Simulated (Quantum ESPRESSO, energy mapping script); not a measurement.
# FeClO: J from the energies of magnetic orders (isotropic strain to volume × 0.97)

Aim: the exchange couplings of FeClO from the energies of a few collinear orders, and the ordering temperature that they give.

Calculated with Quantum ESPRESSO 7.5; PBE with U = 4.5 eV on Fe d, ortho-atomic projectors; plane waves, U on orthogonalised atomic orbitals unless named otherwise, collinear spin, no spin–orbit coupling.

The database entry behind the starting cell differs from later determinations by our own check (an axis about 3.3 % short against later determinations), so it need not match the best structure at ambient conditions.

### Step 1. The starting structure

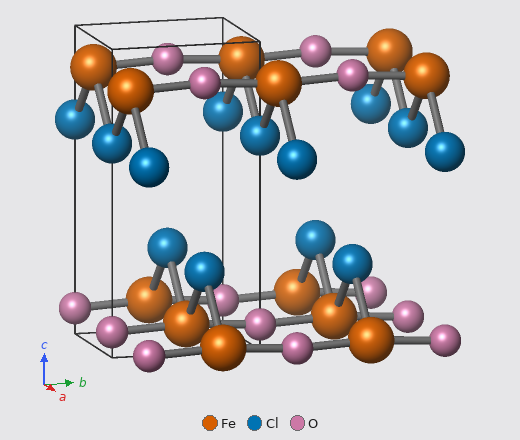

The starting structure, seen slightly off an axis (iron orange, chlorine blue, oxygen pink). 2×2×1 cells are drawn. Some periodic images of atoms are drawn too.

Coordinates:

```cif
data_structure
_symmetry_space_group_name_H-M 'Pmmn:1'
_symmetry_Int_Tables_number 59
_cell_length_a 3.2667
_cell_length_b 3.7121
_cell_length_c 7.5727
_cell_angle_alpha 90.000
_cell_angle_beta 90.000
_cell_angle_gamma 90.000
_cell_volume 91.83
loop_
_atom_site_label
_atom_site_type_symbol
_atom_site_symmetry_multiplicity
_atom_site_Wyckoff_symbol
_atom_site_fract_x
_atom_site_fract_y
_atom_site_fract_z
_atom_site_occupancy
Fe1 Fe 2 b 0.00000 0.50000 0.09700 1
Cl1 Cl 2 a 0.50000 0.50000 0.30500 1
O1 O 2 a 0.50000 0.50000 0.91700 1
```

This cell differs from the given one by: isotropic strain to volume × 0.97. Atoms follow the cell and are not relaxed.

A Hubbard U penalises fractional filling of the shell. It raises the cost of virtual hops to the neighbours, so couplings that rest on such hops usually weaken. These runs use Quantum ESPRESSO.

### Step 2. Parallel start in cell A (6 atoms)

Each cell gets its own parallel run on the same mesh, so that most of the mesh error cancels in the differences.

The potential files are GBRV's for PBE; pw.x takes the functional from them.

pw.in reads:

```
&control
  calculation = 'scf'
  prefix = 'pw'
  outdir = './tmp/'
  pseudo_dir = './pseudo/'
  verbosity = 'low'
/
&system
  ibrav = 0
  nat = 6
  ntyp = 3
  ecutwfc = 45
  ecutrho = 360
  nbnd = 46
  occupations = 'smearing'
  smearing = 'fd'
  degauss = 0.00367493
  nspin = 2
  starting_magnetization(1) = 0.2500
/
&electrons
  conv_thr = 1.5e-08
  electron_maxstep = 120
  mixing_beta = 0.3
  mixing_mode = 'plain'
/
ATOMIC_SPECIES
  Fe 55.8450 Fe.upf
  Cl 35.4500 Cl.upf
  O 15.9990 O.upf
CELL_PARAMETERS angstrom
  3.26666439 0.00000000 0.00000000
  0.00000000 3.71211862 0.00000000
  0.00000000 0.00000000 7.57272199
ATOMIC_POSITIONS crystal
  Fe 0.00000000 0.50000000 0.09700000
  Fe 0.50000000 0.00000000 0.90300000
  Cl 0.50000000 0.50000000 0.30500000
  Cl 0.00000000 0.00000000 0.69500000
  O 0.50000000 0.50000000 0.91700000
  O 0.00000000 0.00000000 0.08300000
K_POINTS automatic
  6 5 3 0 0 0
HUBBARD {ortho-atomic}
U Fe-3d 4.5
```

The run is started by

```bash
$ OMP_NUM_THREADS=1 mpirun -n 4 pw.x -nk 4 -in pw.in > pw.out
```

What it wrote:

```text
Program PWSCF v.7.5 starts
[...]
unit-cell volume          =     619.6907 (a.u.)^3
     number of atoms/cell      =            6
[...]
number of electrons       =        58.00
     number of Kohn-Sham states=           46
     kinetic-energy cutoff     =      45.0000  Ry
     charge density cutoff     =     360.0000  Ry
     scf convergence threshold =      1.5E-08
[...]
Exchange-correlation= SLA  PW   PBE  PBE
[...]
Hubbard projectors: ortho-atomic
     Hubbard parameters of DFT+U (Dudarev formulation) in eV:
[...]
atomic species   magnetization
[...]
8 Sym. Ops., with inversion, found ( 4 have fractional translation)
[...]
number of k points=    24  Fermi-Dirac smearing, width (Ry)=  0.0037
[...]
Number of occupied Hubbard levels =   10.0000
     Atomic wfc used for Hubbard projectors are orthogonalized
[...]
iteration #  1     ecut=    45.00 Ry     beta= 0.30
[...]
Number of occupied Hubbard levels =   10.6284
[...]
total energy              =    -631.34171209 Ry
     estimated scf accuracy    <       1.49313227 Ry
     total magnetization       =    10.00 Bohr mag/cell
     absolute magnetization    =    10.00 Bohr mag/cell
     iteration #  2     ecut=    45.00 Ry     beta= 0.30
[...]
total energy              =    -631.63217035 Ry
     estimated scf accuracy    <       0.13947331 Ry
     total magnetization       =     9.90 Bohr mag/cell
     absolute magnetization    =     9.90 Bohr mag/cell
     iteration #  3     ecut=    45.00 Ry     beta= 0.30
[...]
total energy              =    -631.65747742 Ry
     estimated scf accuracy    <       0.04217545 Ry
     total magnetization       =    10.00 Bohr mag/cell
     absolute magnetization    =    10.00 Bohr mag/cell
     iteration #  4     ecut=    45.00 Ry     beta= 0.30
[...]
total energy              =    -631.67015445 Ry
     estimated scf accuracy    <       0.01970815 Ry
     total magnetization       =    10.00 Bohr mag/cell
     absolute magnetization    =    10.00 Bohr mag/cell
     iteration #  5     ecut=    45.00 Ry     beta= 0.30
[...]
total energy              =    -631.67311687 Ry
     estimated scf accuracy    <       0.00250296 Ry
     total magnetization       =    10.00 Bohr mag/cell
     absolute magnetization    =    10.00 Bohr mag/cell
     iteration #  6     ecut=    45.00 Ry     beta= 0.30
[...]
total energy              =    -631.67362699 Ry
     estimated scf accuracy    <       0.00024475 Ry
     total magnetization       =    10.00 Bohr mag/cell
     absolute magnetization    =    10.01 Bohr mag/cell
     iteration #  7     ecut=    45.00 Ry     beta= 0.30
[...]
total energy              =    -631.67373289 Ry
     estimated scf accuracy    <       0.00011720 Ry
     total magnetization       =    10.00 Bohr mag/cell
     absolute magnetization    =    10.01 Bohr mag/cell
     iteration #  8     ecut=    45.00 Ry     beta= 0.30
[...]
total energy              =    -631.67375575 Ry
     estimated scf accuracy    <       0.00000801 Ry
     total magnetization       =    10.00 Bohr mag/cell
     absolute magnetization    =    10.01 Bohr mag/cell
     iteration #  9     ecut=    45.00 Ry     beta= 0.30
[...]
total energy              =    -631.67375928 Ry
     estimated scf accuracy    <       0.00000725 Ry
     total magnetization       =    10.00 Bohr mag/cell
     absolute magnetization    =    10.01 Bohr mag/cell
     iteration # 10     ecut=    45.00 Ry     beta= 0.30
[...]
total energy              =    -631.67376125 Ry
     estimated scf accuracy    <       0.00000085 Ry
     total magnetization       =    10.00 Bohr mag/cell
     absolute magnetization    =    10.01 Bohr mag/cell
     iteration # 11     ecut=    45.00 Ry     beta= 0.30
[...]
Magnetic moment per site  (integrated on atomic sphere of radius R)
     atom   1 (R=0.235)  charge= 12.6782  magn=  3.7864
     atom   2 (R=0.235)  charge= 12.6782  magn=  3.7864
     atom   3 (R=0.287)  charge=  4.9290  magn=  0.2255
     atom   4 (R=0.287)  charge=  4.9290  magn=  0.2255
     atom   5 (R=0.235)  charge=  5.2272  magn=  0.4020
     atom   6 (R=0.235)  charge=  5.2272  magn=  0.4020
     End of self-consistent calculation
     =================== HUBBARD OCCUPATIONS ===================
     ------------------------ ATOM    1 ------------------------
     Tr[ns(  1)] (up, down, total) =   4.97407  0.78854  5.76260
     Atomic magnetic moment for atom   1 =   4.18553
     SPIN  1
     eigenvalues:
       0.990  0.996  0.996  0.996  0.996
     eigenvectors (columns):
      -0.590  0.808  0.000 -0.000  0.000
       0.000  0.000 -0.000  1.000  0.000
       0.000  0.000 -0.000  0.000 -1.000
      -0.808 -0.590 -0.000  0.000 -0.000
      -0.000 -0.000  1.000  0.000 -0.000
     occupation matrix ns (before diag.):
       0.994 -0.000 -0.000 -0.003  0.000
      -0.000  0.996 -0.000  0.000  0.000
      -0.000 -0.000  0.996  0.000  0.000
      -0.003  0.000  0.000  0.992 -0.000
[...]
SPIN  2
     eigenvalues:
[...]
eigenvectors (columns):
[...]
occupation matrix ns (before diag.):
[...]
------------------------ ATOM    2 ------------------------
     Tr[ns(  2)] (up, down, total) =   4.97407  0.78854  5.76260
     Atomic magnetic moment for atom   2 =   4.18553
     SPIN  1
     eigenvalues:
[...]
eigenvectors (columns):
[...]
occupation matrix ns (before diag.):
[...]
SPIN  2
     eigenvalues:
[...]
eigenvectors (columns):
[...]
occupation matrix ns (before diag.):
       0.094 -0.000 -0.000  0.082  0.000
      -0.000  0.278 -0.000  0.000  0.000
      -0.000 -0.000  0.105  0.000  0.000
       0.082  0.000  0.000  0.212 -0.000
       0.000  0.000  0.000 -0.000  0.099
     Number of occupied Hubbard levels =   11.5252
 ------ SPIN UP ------------
          k = 0.0000 0.0000 0.0000 (  3129 PWs)   bands (ev):
   -84.9462 -84.9382 -50.9693 -50.9495 -50.9380 -50.9123 -50.8690 -50.8327
   -12.9147 -11.9609  -8.2570  -8.2267  -1.4697  -1.3542  -1.1703  -1.1472
    -0.9684  -0.6774  -0.2648   0.0482   0.0553   1.2182   1.5372   2.8073
     3.1868   3.2832   3.3816   4.1084   4.8981   5.3872   5.4102   5.5492
     5.8172   6.2861  12.0276  14.5380  14.7265  14.9748  16.1350  17.2804
    18.0385  18.3515  18.4421  19.1829  19.3223  19.7090
          k = 0.0000 0.0000 0.1438 (  3174 PWs)   bands (ev):
   -84.9462 -84.9382 -50.9693 -50.9496 -50.9381 -50.9124 -50.8690 -50.8327
   -12.9140 -11.9614  -8.3719  -8.1084  -1.5001  -1.3532  -1.1702  -1.1080
    -0.9704  -0.6774  -0.2667   0.0551   0.0620   1.1290   1.5448   2.8195
     3.1406   3.1775   3.6882   4.2976   4.8895   5.0118   5.3599   5.6054
     5.7279   6.3780  12.5470  14.3578  14.7560  14.8307  15.6644  17.1359
    17.9052  18.1026  19.0163  19.0387  19.8670  19.9190
          k = 0.0000 0.1760 0.0000 (  3169 PWs)   bands (ev):
[...]
18.2826  18.7003  18.9063  19.2256  19.3793  20.5035
          k = 0.0000 0.1760 0.1438 (  3167 PWs)   bands (ev):
[...]
17.9037  18.3901  18.7739  19.4513  19.7229  20.5495
          k = 0.0000 0.3520 0.0000 (  3175 PWs)   bands (ev):
[...]
18.4354  18.5139  19.5793  19.7527  20.4290  20.6838
          k = 0.0000 0.3520 0.1438 (  3166 PWs)   bands (ev):
[...]
18.4657  18.7183  18.8065  19.1230  20.4592  20.4944
          k = 0.1667 0.0000 0.0000 (  3183 PWs)   bands (ev):
[...]
17.7373  18.0724  18.1559  19.2596  19.6633  20.1792
          k = 0.1667 0.0000 0.1438 (  3174 PWs)   bands (ev):
[...]
17.6911  18.1618  18.2654  18.7045  19.0154  20.3623
          k = 0.1667 0.1760 0.0000 (  3160 PWs)   bands (ev):
[...]
17.4041  18.3646  18.6135  19.1642  19.4819  19.6042
          k = 0.1667 0.1760 0.1438 (  3165 PWs)   bands (ev):
[...]
17.3935  17.9642  18.5277  18.7172  19.3532  19.6394
[...]
[... cut ...]
[...]
k =-0.5000 0.1760 0.1438 (  3160 PWs)   bands (ev):
[...]
k =-0.5000 0.3520 0.0000 (  3132 PWs)   bands (ev):
[...]
k =-0.5000 0.3520 0.1438 (  3132 PWs)   bands (ev):
[...]
------ SPIN DOWN ----------
[...]
k = 0.3333 0.0000 0.1438 (  3175 PWs)   bands (ev):
[...]
k = 0.3333 0.1760 0.0000 (  3159 PWs)   bands (ev):
[...]
k = 0.3333 0.1760 0.1438 (  3162 PWs)   bands (ev):
[...]
k = 0.3333 0.3520 0.0000 (  3148 PWs)   bands (ev):
[...]
k = 0.3333 0.3520 0.1438 (  3144 PWs)   bands (ev):
[...]
k =-0.5000 0.0000 0.0000 (  3166 PWs)   bands (ev):
[...]
k =-0.5000 0.0000 0.1438 (  3164 PWs)   bands (ev):
[...]
18.3813  18.3813  19.3818  19.3818  20.0640  20.0640
          k =-0.5000 0.1760 0.0000 (  3178 PWs)   bands (ev):
[...]
18.5338  18.5338  19.2511  19.2511  20.7912  20.7912
          k =-0.5000 0.1760 0.1438 (  3160 PWs)   bands (ev):
[...]
18.3537  18.3537  18.9327  18.9327  20.8106  20.8106
          k =-0.5000 0.3520 0.0000 (  3132 PWs)   bands (ev):
[...]
18.4410  18.4410  20.0892  20.0892  21.3875  21.3875
          k =-0.5000 0.3520 0.1438 (  3132 PWs)   bands (ev):
   -79.7055 -79.7055 -45.8813 -45.8813 -45.8665 -45.8665 -45.7314 -45.7314
   -10.8798 -10.8798  -7.2983  -7.2983   0.1555   0.1555   2.1035   2.1035
     2.4399   2.4399   3.0228   3.0228   3.9401   3.9401   5.1839   5.1839
     8.6579   8.6579   8.7456   8.7456   9.2566   9.2566   9.6676   9.6676
    10.8083  10.8083  15.1806  15.1806  16.1409  16.1409  17.4052  17.4052
    18.5742  18.5742  20.4641  20.4641  21.3600  21.3600
     the Fermi energy is     7.2850 ev
!    total energy              =    -631.67376158 Ry
     estimated scf accuracy    <       0.00000001 Ry
     smearing contrib. (-TS)   =      -0.00000297 Ry
     internal energy E=F+TS    =    -631.67375861 Ry
     The total energy is F=E-TS. E is the sum of the following terms:
     one-electron contribution =    -692.54673936 Ry
     hartree contribution      =     366.24955319 Ry
     xc contribution           =     -92.36255973 Ry
     ewald contribution        =    -213.22859039 Ry
     Hubbard energy            =       0.21457769 Ry
     total magnetization       =    10.00 Bohr mag/cell
     absolute magnetization    =    10.01 Bohr mag/cell
     convergence has been achieved in  11 iterations
=------------------------------------------------------------------------------=
   JOB DONE.
=------------------------------------------------------------------------------=
```

The job ended after 43 s (4 MPI ranks of Arm Neoverse V1, shared host; peak memory 0.83 GiB; 2.8 min of CPU time).

Spin moment in the sphere by atom:

```
atom  spin moment in the sphere (μB)
 Fe1                            3.79
 Fe2                            3.79
 Cl3                            0.23
 Cl4                            0.23
  O5                            0.40
  O6                            0.40
```

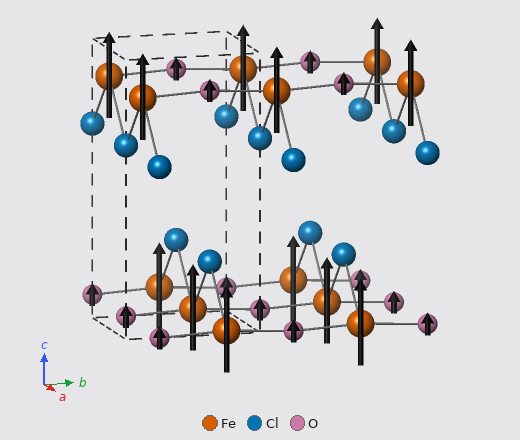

Spin moment in the sphere as arrows, the longest 3.79 μB. Up and down stand for the sign. Arrows give size and sign along the axis of quantisation, drawn up and down the page. Each arrow also spans its atom, so small moments look longer than they are. 2×2×1 cells are drawn. Some periodic images of atoms are drawn too.

The run ends ferromagnetic.

### Step 3. Run 2 (compensated +−; cell A, 6 atoms)

This order reverses 4 of the 4 neighbours at 2.88 Å and 0 of the 2 neighbours at 3.27 Å, counted for an average magnetic atom.

pw.in, as its differences from that of step 2:

```diff
@@ -10,6 +10,6 @@
   nat = 6
-  ntyp = 3
+  ntyp = 4
   ecutwfc = 45
   ecutrho = 360
-  nbnd = 46
+  nbnd = 41
   occupations = 'smearing'
@@ -19,2 +19,3 @@
   starting_magnetization(1) = 0.2500
+  starting_magnetization(2) = -0.2500
 /
@@ -27,3 +28,4 @@
 ATOMIC_SPECIES
-  Fe 55.8450 Fe.upf
+  Fe1 55.8450 Fe.upf
+  Fe2 55.8450 Fe.upf
   Cl 35.4500 Cl.upf
@@ -35,4 +37,4 @@
 ATOMIC_POSITIONS crystal
-  Fe 0.00000000 0.50000000 0.09700000
-  Fe 0.50000000 0.00000000 0.90300000
+  Fe1 0.00000000 0.50000000 0.09700000
+  Fe2 0.50000000 0.00000000 0.90300000
   Cl 0.50000000 0.50000000 0.30500000
@@ -44,2 +46,3 @@
 HUBBARD {ortho-atomic}
-U Fe-3d 4.5
+U Fe1-3d 4.5
+U Fe2-3d 4.5
```

What it wrote:

```text
[banner, memory and clock lines left out]
Program PWSCF v.7.5 starts
[...]
unit-cell volume          =     619.6907 (a.u.)^3
     number of atoms/cell      =            6
[...]
number of electrons       =        58.00
     number of Kohn-Sham states=           41
     kinetic-energy cutoff     =      45.0000  Ry
     charge density cutoff     =     360.0000  Ry
     scf convergence threshold =      1.5E-08
[...]
Exchange-correlation= SLA  PW   PBE  PBE
[...]
Hubbard projectors: ortho-atomic
     Hubbard parameters of DFT+U (Dudarev formulation) in eV:
[...]
atomic species   magnetization
[...]
4 Sym. Ops. (no inversion) found
[...]
number of k points=    24  Fermi-Dirac smearing, width (Ry)=  0.0037
[...]
Number of occupied Hubbard levels =   10.0000
     Atomic wfc used for Hubbard projectors are orthogonalized
[...]
iteration #  1     ecut=    45.00 Ry     beta= 0.30
[...]
Number of occupied Hubbard levels =   10.6286
[...]
total energy              =    -631.34604201 Ry
     estimated scf accuracy    <       1.48109748 Ry
     total magnetization       =    -0.00 Bohr mag/cell
     absolute magnetization    =     9.56 Bohr mag/cell
     iteration #  2     ecut=    45.00 Ry     beta= 0.30
[...]
total energy              =    -631.63417331 Ry
     estimated scf accuracy    <       0.15924805 Ry
     total magnetization       =     0.00 Bohr mag/cell
     absolute magnetization    =     8.97 Bohr mag/cell
     iteration #  3     ecut=    45.00 Ry     beta= 0.30
[...]
total energy              =    -631.66134902 Ry
     estimated scf accuracy    <       0.03993623 Ry
     total magnetization       =    -0.00 Bohr mag/cell
     absolute magnetization    =     9.17 Bohr mag/cell
[...]
total energy              =    -631.67452290 Ry
[...]
iteration # 11     ecut=    45.00 Ry     beta= 0.30
[...]
total energy              =    -631.67452323 Ry
     estimated scf accuracy    <       0.00000007 Ry
     total magnetization       =     0.00 Bohr mag/cell
     absolute magnetization    =     9.16 Bohr mag/cell
     iteration # 12     ecut=    45.00 Ry     beta= 0.30
[...]
Magnetic moment per site  (integrated on atomic sphere of radius R)
     atom   1 (R=0.235)  charge= 12.6782  magn=  3.7708
     atom   2 (R=0.235)  charge= 12.6788  magn= -3.7711
[...]
-0.584 -0.000  0.000  0.000 -0.812
       0.000 -0.000  1.000 -0.000  0.000
[...]
occupation matrix ns (before diag.):
[...]
SPIN  2
     eigenvalues:
[...]
eigenvectors (columns):
[...]
occupation matrix ns (before diag.):
[...]
------------------------ ATOM    2 ------------------------
     Tr[ns(  2)] (up, down, total) =   0.79371  4.96842  5.76213
     Atomic magnetic moment for atom   2 =  -4.17471
     SPIN  1
     eigenvalues:
[...]
eigenvectors (columns):
[...]
occupation matrix ns (before diag.):
[...]
SPIN  2
     eigenvalues:
[...]
eigenvectors (columns):
[...]
occupation matrix ns (before diag.):
[...]
-0.003  0.000  0.000  0.992 -0.000
       0.000  0.000  0.000 -0.000  0.994
     Number of occupied Hubbard levels =   11.5243
 ------ SPIN UP ------------
          k = 0.0000 0.0000 0.0000 (  3129 PWs)   bands (ev):
   -84.9420 -79.7279 -50.9475 -50.9215 -50.8668 -45.8985 -45.8694 -45.7591
   -12.5839 -11.4504  -8.2084  -7.8262  -1.1765  -1.1190  -0.7509  -0.3323
     0.3231   1.5038   2.2622   2.5347   3.4464   3.5690   3.7601   3.9355
[...]
18.2017
          k = 0.0000 0.0000 0.1438 (  3174 PWs)   bands (ev):
[...]
18.2957
          k = 0.0000 0.1760 0.0000 (  3169 PWs)   bands (ev):
[...]
18.4662
[...]
[... cut ...]
[...]
k =-0.5000 0.0000 0.0000 (  3166 PWs)   bands (ev):
[...]
k =-0.5000 0.0000 0.1438 (  3164 PWs)   bands (ev):
[...]
k =-0.5000 0.1760 0.0000 (  3178 PWs)   bands (ev):
[...]
------ SPIN DOWN ----------
[...]
k = 0.3333 0.3520 0.0000 (  3148 PWs)   bands (ev):
[...]
k = 0.3333 0.3520 0.1438 (  3144 PWs)   bands (ev):
[...]
k =-0.5000 0.3520 0.0000 (  3132 PWs)   bands (ev):
[...]
18.0168
          k =-0.5000 0.3520 0.1438 (  3132 PWs)   bands (ev):
[...]
4.3145   4.9450   5.0033   5.4451   6.7745   8.7361   9.0138   9.1852
     9.2355  10.7271  14.9226  15.0159  15.4720  16.0093  17.0145  17.1398
    17.8717
     the Fermi energy is     7.4664 ev
!    total energy              =    -631.67452335 Ry
     estimated scf accuracy    <       0.00000001 Ry
     smearing contrib. (-TS)   =      -0.00000013 Ry
     internal energy E=F+TS    =    -631.67452322 Ry
     The total energy is F=E-TS. E is the sum of the following terms:
     one-electron contribution =    -692.51996967 Ry
     hartree contribution      =     366.19270553 Ry
     xc contribution           =     -92.33640157 Ry
     ewald contribution        =    -213.22859039 Ry
     Hubbard energy            =       0.21773287 Ry
     total magnetization       =    -0.00 Bohr mag/cell
     absolute magnetization    =     9.16 Bohr mag/cell
     convergence has been achieved in  12 iterations
```

It took 45 s on 4 MPI ranks; peak memory 0.82 GiB.

Spin moment in the sphere by atom:

```
atom  spin moment in the sphere (μB)
 Fe1                            3.77
 Fe2                           -3.77
 Cl3                            0.20
 Cl4                           -0.20
  O5                           -0.05
  O6                            0.05
```

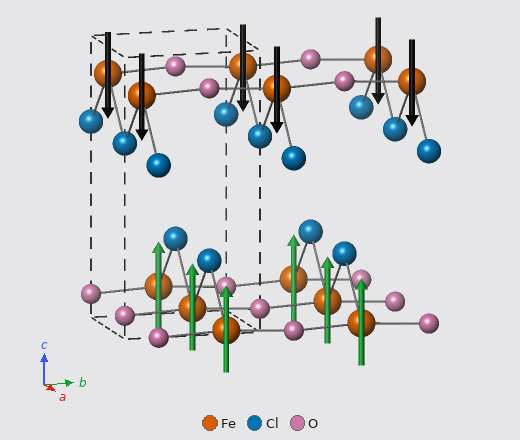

Spin moment in the sphere as arrows, the longest 3.77 μB. Up and down stand for the sign. Arrows give size and sign along the axis of quantisation, drawn up and down the page. The two directions have two colours. 2×2×1 cells are drawn. Some periodic images of atoms are drawn too.

The run ends antiferromagnetic, 5.19 meV a magnetic atom below the parallel order of its cell.

(Part 1 of 2 ends here.)

[Logs and program files are shortened in this print: banners, set-up blocks, solver, clock and traceback lines can be left out without a mark of their own.]

[Logs are printed without paths, hosts, clocks, repeated set-up lines and the standing remarks that a program may print on its own settings, such as how far it seeks lower states.]

[Hosts, paths, dates, database ids (printed as entryN), source tags and the programs' standing remarks are cut or masked in the printed files.]

[Where a cell is said to come from a database of computed structures, the database is the Materials Project.]
